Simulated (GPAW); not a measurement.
# The Ag L₃ absorption edge of CdAg: what the core hole does

CdAg (space group Pm3̄m, No. 221); a = 3.330 Å. Nearest to the absorbing atom are eight Cd at 2.88 Å and six Ag at 3.33 Å. The Ag L₃ edge was computed with LDA in GPAW, from dipole transitions into the empty bands. Each line is drawn as a Gaussian of 2.4 eV full width that widens to 3.5 eV at 25 eV.

Both curves are for the same site and scaled to the same mean over the first 20 eV, so a change of the whole doesn't show. Each counts energy from its own Fermi level.

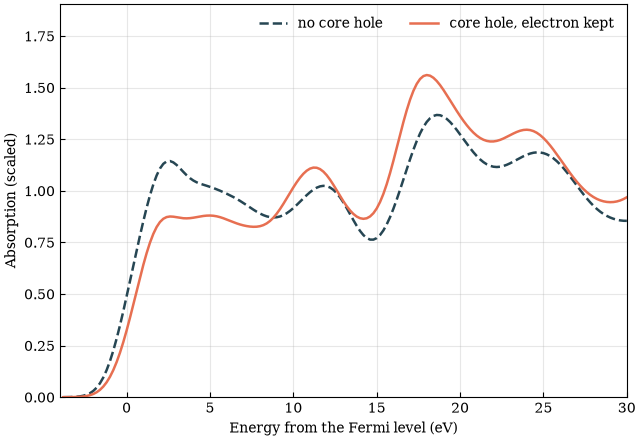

With the hole, the first 6 eV of the scaled curve hold 20 % less weight than without it. Point by point the curves differ by up to 18 % of the greatest height. In a metal the hole can pull levels below the Fermi level, where they fill and no longer absorb. Only the L₃ part is shown: the L₂ edge isn't added. Only 6.7 Å part a hole from its images, so a larger cell could change the shape somewhat.

Wall times of the underlying runs (GPAW, LDA, CdAg, cutoff 500 eV), all on 4 MPI ranks of Arm Neoverse V1, shared host:

| run | atoms | k-mesh | spectrum's k-mesh | empty bands | core hole | wall time |
| --- | --- | --- | --- | --- | --- | --- |
| SCF | 2 | 7×7×7 | – | – | – | 7 s |
| core-level spectrum | 2 | 10×10×10 | 9×9×9 | 25 | – | 28 s |
| core-level spectrum | 16 | 4×4×4 | 5×5×5 | 178 | XCH | 5.1 min |
